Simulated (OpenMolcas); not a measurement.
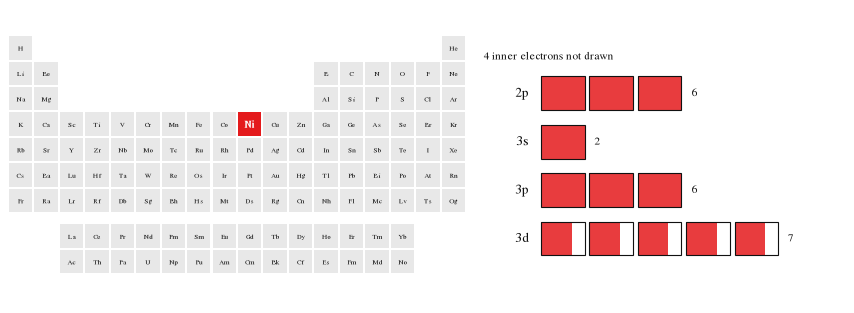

Figure 1. Left, the place of nickel in the periodic table; right, the outer shells of the leading configuration of the lowest level: a box for each of the 2l + 1 orbitals, shaded by the share of the shell that is filled, with the electron count at the right.

**Run report: Ni³⁺, multiconfigurational calculation**

System: Ni³⁺, among 6 point charges of −2.2 e at 1.66 Å, octahedron (Oh), whose field is part of the energies.
Method: state-averaged SS-CASPT2, IPEA shift 0.25, imaginary shift 0.1 hartree, closed shells 3s 3p correlated, active space 7 electrons in the shell 3d, basis ANO-RCC-VDZP, DKH2 scalar Hamiltonian, spin-orbit coupling by RASSI with atomic mean-field integrals (OpenMolcas).

Input file:
```
&GATEWAY
Coord
1

Ni 0.0 0.0 0.0
Basis=ANO-RCC-VDZP
Group=XYZ
NoMove
AngMom=0.0 0.0 0.0
AMFI
XField
3 Angstrom 0
1.660000 0.000000 0.000000 -2.200000
0.000000 1.660000 0.000000 -2.200000
0.000000 0.000000 1.660000 -2.200000
&SEWARD
&RASSCF
FileOrb=start.orb
Symmetry=1
Spin=4
nActEl=7 0 0
Inactive=3 6
Ras2=5 0
CIRoot=10 10 1
SDav=10
CIMx=300
Iter=120 100
PrWF=0.3
OrbListing=Nothing
MaxOrb=0
>>> COPY $Project.JobIph JOB001
&RASSCF
FileOrb=start.orb
Symmetry=1
Spin=2
nActEl=7 0 0
Inactive=3 6
Ras2=5 0
CIRoot=40 40 1
SDav=40
CIMx=300
Iter=120 100
PrWF=0.3
OrbListing=Nothing
MaxOrb=0
>>> COPY $Project.JobIph JOB002
&RASSI
NrOfJobIphs=2 10 40
1 2 3 4 5 6 7 8 9 10
1 2 3 4 5 6 7 8 9 10 11 12 13 14 15 16 17 18 19 20 21 22 23 24 25 26 27
28 29 30 31 32 33 34 35 36 37 38 39 40
IphNames
JOB001
JOB002
EJob
SpinOrbit
DIPRint=1.0
SOCoupling=1000.0
Subsets=2
Property=9
'ANGMOM' 1 'ANGMOM' 2 'ANGMOM' 3 'MLTPL  1' 1 'MLTPL  1' 2 'MLTPL  1' 3
'AMFI' 1 'AMFI' 2 'AMFI' 3
SOProperty=3
'ANGMOM' 1 'ANGMOM' 2 'ANGMOM' 3
>>> COPY JOB001 $Project.JobIph
&CASPT2
Multistate=10 1 2 3 4 5 6 7 8 9 10
NoMult
Frozen=2 3
IPEA=0.25
Imaginary=0.1
MaxIter=60
WThr=0.0 0.3 0.05
PrWF=0.5
NoMix
>>> COPY JOB002 $Project.JobIph
&CASPT2
Multistate=40 1 2 3 4 5 6 7 8 9 10 11 12 13 14 15 16 17 18 19 20 21 22
23 24 25 26 27 28 29 30 31 32 33 34 35 36 37 38 39 40
NoMult
Frozen=2 3
IPEA=0.25
Imaginary=0.1
MaxIter=60
WThr=0.0 0.3 0.05
PrWF=0.5
NoMix
```

The file start.orb holds starting orbitals from an earlier step. A driver script formed the levels outside the program, from RASSI's spin-orbit matrix and the CASPT2 energies (for multi-state variants, the effective Hamiltonian), averaged over the components of each term or state. The log and the time are those of the CASPT2 step.

Hardware: 1 thread of Arm Neoverse V2, 24 GiB of memory available, shared host.

Command:
```bash
OMP_NUM_THREADS=1 MOLCAS_MEM=1689 MOLCAS_PROJECT=a pymolcas a.inp > a.log  # once for each step of the input, in one work folder
```

The program's output (extracts):
```
--- CASPT2 ---
Orbital specifications:
      -----------------------

      Symmetry species                           1   2
                                                ag  au
      Frozen orbitals                            2   3
      Inactive orbitals                          1   3
      Active orbitals                            5   0
      Secondary orbitals                         7  13
      Deleted orbitals                           0   0
      Number of basis functions                 15  19
Type of calculation                        SS-CASPT2
      Fock operator                              state-specific
      IPEA shift                                 0.25
      Real shift                                 0.00
      Imaginary shift                            0.10
      The input orbitals will be transformed to quasi-canonical
Reference energy:       -1529.6209167905
      E2 (Non-variational):      -0.3778052239
      Shift correction:          -0.0000931780
      E2 (Variational):          -0.3778984019
      Total energy:           -1529.9988151924
      Residual norm:              0.0000003772
      Reference weight:           0.94941
      Contributions to the CASPT2 correlation energy
      Active & Virtual Only:         -0.1532468619
      One Inactive Excited:          -0.1669580100
      Two Inactive Excited:          -0.0576003520
Reference energy:       -1529.6209167905
      E2 (Non-variational):      -0.3778981106
      Shift correction:          -0.0000932950
      E2 (Variational):          -0.3779914056
      Total energy:           -1529.9989081961
      Residual norm:              0.0000003292
      Reference weight:           0.94938
      Contributions to the CASPT2 correlation energy
      Active & Virtual Only:         -0.1533062773
      One Inactive Excited:          -0.1669809663
      Two Inactive Excited:          -0.0576108670
::    CASPT2 Root  1     Total energy:  -1529.99881519
::    CASPT2 Root  2     Total energy:  -1529.99890820
::    CASPT2 Root  3     Total energy:  -1529.99882712
::    CASPT2 Root  4     Total energy:  -1529.96059577
::    CASPT2 Root  5     Total energy:  -1529.96064893
::    CASPT2 Root  6     Total energy:  -1529.96018140
::    CASPT2 Root  7     Total energy:  -1529.91572542
::    CASPT2 Root  8     Total energy:  -1529.88387464
::    CASPT2 Root  9     Total energy:  -1529.88387176
::    CASPT2 Root 10     Total energy:  -1529.88380395
--- CASPT2 ---
Orbital specifications:
      -----------------------

      Symmetry species                           1   2
                                                ag  au
      Frozen orbitals                            2   3
      Inactive orbitals                          1   3
      Active orbitals                            5   0
      Secondary orbitals                         7  13
      Deleted orbitals                           0   0
      Number of basis functions                 15  19
Type of calculation                        SS-CASPT2
      Fock operator                              state-specific
      IPEA shift                                 0.25
      Real shift                                 0.00
      Imaginary shift                            0.10
      The input orbitals will be transformed to quasi-canonical
Reference energy:       -1529.5370447872
      E2 (Non-variational):      -0.3831606435
      Shift correction:          -0.0000892736
      E2 (Variational):          -0.3832499170
      Total energy:           -1529.9202947042
      Residual norm:              0.0000002963
      Reference weight:           0.94966
      Contributions to the CASPT2 correlation energy
      Active & Virtual Only:         -0.1556117435
      One Inactive Excited:          -0.1682752009
      Two Inactive Excited:          -0.0592736990
Reference energy:       -1529.5370447871
      E2 (Non-variational):      -0.3830884501
      Shift correction:          -0.0000891802
      E2 (Variational):          -0.3831776303
      Total energy:           -1529.9202224175
      Residual norm:              0.0000004011
      Reference weight:           0.94969
      Contributions to the CASPT2 correlation energy
      Active & Virtual Only:         -0.1556081376
      One Inactive Excited:          -0.1682073538
      Two Inactive Excited:          -0.0592729588
::    CASPT2 Root  1     Total energy:  -1529.92029470
::    CASPT2 Root  2     Total energy:  -1529.92022242
::    CASPT2 Root  3     Total energy:  -1529.89896066
::    CASPT2 Root  4     Total energy:  -1529.89897607
::    CASPT2 Root  5     Total energy:  -1529.89899708
::    CASPT2 Root  6     Total energy:  -1529.89598425
::    CASPT2 Root  7     Total energy:  -1529.89598747
::    CASPT2 Root  8     Total energy:  -1529.89558013
::    CASPT2 Root  9     Total energy:  -1529.87775198
::    CASPT2 Root 10     Total energy:  -1529.87870549
::    CASPT2 Root 11     Total energy:  -1529.87909796
::    CASPT2 Root 12     Total energy:  -1529.87910385
::    CASPT2 Root 13     Total energy:  -1529.85422441
::    CASPT2 Root 14     Total energy:  -1529.85410014
::    CASPT2 Root 15     Total energy:  -1529.85414231
::    CASPT2 Root 16     Total energy:  -1529.85114439
::    CASPT2 Root 17     Total energy:  -1529.85042025
::    CASPT2 Root 18     Total energy:  -1529.85037243
::    CASPT2 Root 19     Total energy:  -1529.84268073
::    CASPT2 Root 20     Total energy:  -1529.84247884
::    CASPT2 Root 21     Total energy:  -1529.82849771
::    CASPT2 Root 22     Total energy:  -1529.82865237
::    CASPT2 Root 23     Total energy:  -1529.82858418
::    CASPT2 Root 24     Total energy:  -1529.82234196
::    CASPT2 Root 25     Total energy:  -1529.82207394
::    CASPT2 Root 26     Total energy:  -1529.81949913
::    CASPT2 Root 27     Total energy:  -1529.81935197
::    CASPT2 Root 28     Total energy:  -1529.81935271
::    CASPT2 Root 29     Total energy:  -1529.77300068
::    CASPT2 Root 30     Total energy:  -1529.77295579
```

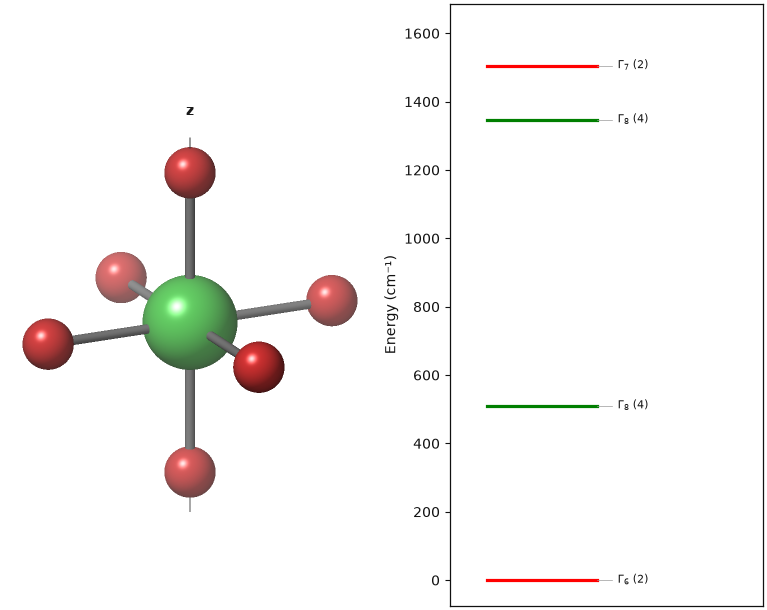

Figure 2. Ni³⁺ (3d⁷) among 6 point charges of −2.2 e at 1.66 Å, arranged as: octahedron (Oh), with its levels. Labels give the representation in O, Td, D4 or D3 as the site allows (double group for half-integer spin) where it could be assigned and, in brackets, the degeneracy; spin-free states, where drawn, share the zero of the spin-orbit levels. The ground level is Γ₆, a Kramers doublet, 100 % from states of spin multiplicity 4. Its principal g values are 4.51, 4.51 and 4.51, isotropic. The next level lies at 510 cm⁻¹ (Γ₈).

Key numbers:

```tsv
quantity	value
outcome	converged
energy of the lowest spin-free term	−1529.99885 hartree
energy of the lowest spin-orbit level	−1530.00340 hartree
CASPT2 correlation energy	−0.3779 hartree
largest spread among components of a term	169.4 cm⁻¹
lowest reference weight	0.943
wall time	2.6 s
```

Remarks:

The components of ²T1, which symmetry makes degenerate, are split by 169 cm⁻¹ in CASPT2, and those of 5 more by over 50 cm⁻¹. This is an artefact; the levels of such states rest on averages and are uncertain by about as much. To bear in mind: point charges lack covalency, field too small at true ligand charges; small active space favours high spin, ground spin may be wrong.
